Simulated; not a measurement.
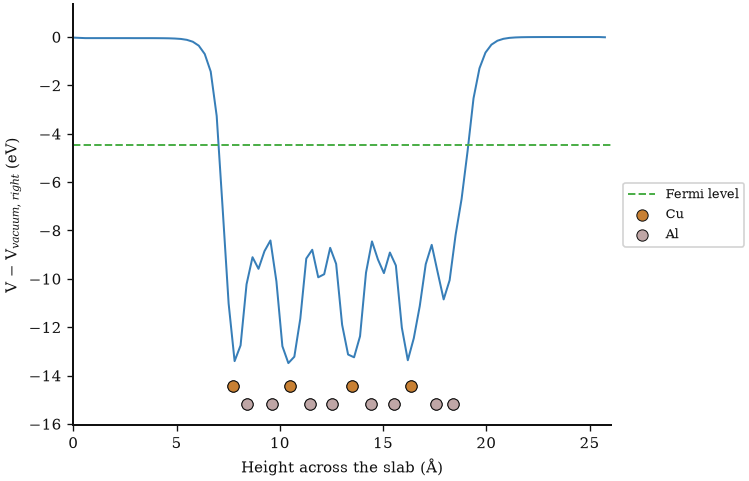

Plane-averaged electrostatic potential energy of an electron across the slab; circles at the bottom mark the heights of the atoms (positions after relaxation).

System: a (100) slab cut from Al$_{2}$Cu (I4/mcm), ended by Al above and Cu below, 24 atoms in the cell. Starting structure of the relaxation:

```yaml
crystal:
  lattice:
    - [4.82785, 0.00000, 0.00000]
    - [0.00000, 5.99310, 0.00000]
    - [0.00000, 0.00000, 26.03138]
  atoms:
    - { symbol: Cu, position: [0.75000, 0.50000, 0.28811] }
    - { symbol: Cu, position: [0.25000, 0.50000, 0.28811] }
    - { symbol: Al, position: [0.00000, 0.15932, 0.32479] }
    - { symbol: Al, position: [0.50000, 0.84068, 0.32479] }
    - { symbol: Al, position: [0.00000, 0.65932, 0.36655] }
    - { symbol: Al, position: [0.50000, 0.34068, 0.36655] }
    - { symbol: Cu, position: [0.25000, 0.00000, 0.40323] }
    - { symbol: Cu, position: [0.75000, 0.00000, 0.40323] }
    - { symbol: Al, position: [0.50000, 0.65932, 0.43991] }
    - { symbol: Al, position: [0.00000, 0.34068, 0.43991] }
    - { symbol: Al, position: [0.50000, 0.15932, 0.48166] }
    - { symbol: Al, position: [0.00000, 0.84068, 0.48166] }
    - { symbol: Cu, position: [0.75000, 0.50000, 0.51834] }
    - { symbol: Cu, position: [0.25000, 0.50000, 0.51834] }
    - { symbol: Al, position: [0.00000, 0.15932, 0.55502] }
    - { symbol: Al, position: [0.50000, 0.84068, 0.55502] }
    - { symbol: Al, position: [0.00000, 0.65932, 0.59677] }
    - { symbol: Al, position: [0.50000, 0.34068, 0.59677] }
    - { symbol: Cu, position: [0.25000, 0.00000, 0.63345] }
    - { symbol: Cu, position: [0.75000, 0.00000, 0.63345] }
    - { symbol: Al, position: [0.50000, 0.65932, 0.67013] }
    - { symbol: Al, position: [0.00000, 0.34068, 0.67013] }
    - { symbol: Al, position: [0.50000, 0.15932, 0.71189] }
    - { symbol: Al, position: [0.00000, 0.84068, 0.71189] }
```

Level of theory: DFT PBEsol, scalar-relativistic, plane waves, PAW, no spin polarisation, 7×6×1 k mesh, 420 eV cutoff.

What is the work function?

Answer. The work function is 4.46 eV on the top face and 4.41 eV on the bottom face. The two vacuum levels nearly agree, so the slab has next to no dipole along its normal.

How thick are slab and vacuum?

Answer. The outermost atoms are 10.7 Å apart, which leaves 15.4 Å of vacuum in a cell 26.0 Å high.

The PBEsol relaxation behind this (24 atoms in its input) needed 6.8 min (wall time) on 2 threads of Intel Xeon Platinum 8375C (Ice Lake), with a peak memory of 2 GiB. Command: `dft run input.yaml --threads 2 --pin off --max-ram 5120MiB --backend cpu --events-out ev --progress --plain --runs-dir out`. The host was shared, and the program was a development build.
